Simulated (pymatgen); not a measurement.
# X-ray and neutron powder patterns of BaHCl

BaHCl (space group P4/nmm, No. 129), a = 4.408 Å and c = 7.202 Å. Both patterns were computed from this one structure by kinematic theory, for Ag Kα radiation (0.5609 Å) and neutrons of 1.909 Å (nuclear scattering alone). The axis d doesn’t depend on the wavelength, so lines of the same planes stand at the same place.

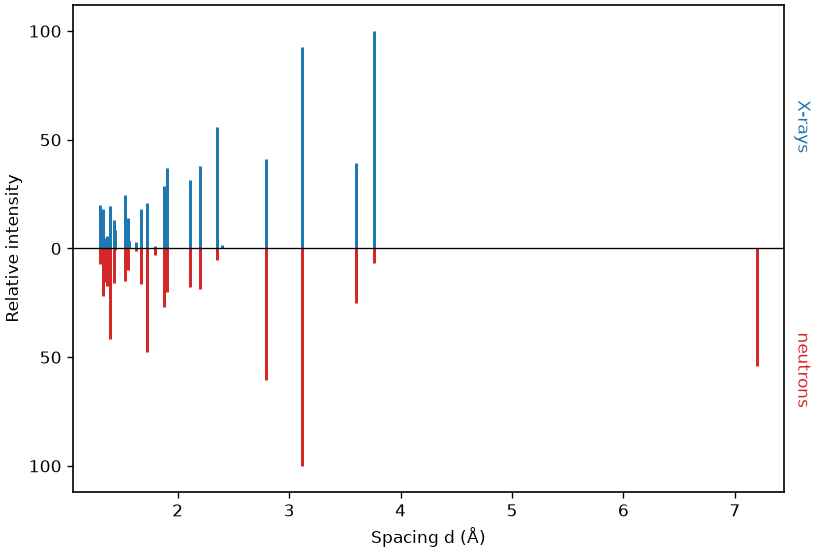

In the range that both cover, (101) (d = 3.760 Å) is the strongest line with X-rays and (110) (d = 3.117 Å) with neutrons. (212) goes from 21 % with X-rays to 47 % with neutrons. (101) goes from 100 % with X-rays to 7 % with neutrons. X-rays scatter from electrons, so Ba with 56 of them outweighs H with 1, and the atoms' scattering falls off towards small d. Neutrons scatter from nuclei, without such a fall-off, and with scattering lengths that have nothing to do with the number of electrons: 5.1 fm for Ba, 9.6 fm for Cl and −3.7 fm for H. The negative sign of H means a phase opposite to that of the other nuclei. The X-ray pattern was computed with the atoms at rest, the neutron pattern with B factors of 0.7 to 2.0 Å². Both patterns are scaled to their strongest line in the range shown; lines under about 1 % are missing.

What the underlying runs cost (pymatgen, BaHCl), all on 1 thread of Arm Neoverse V1, shared host:

| run | wall time |
| --- | --- |
| X-ray powder pattern | 1.6 s |
| neutron powder pattern | 1.6 s |
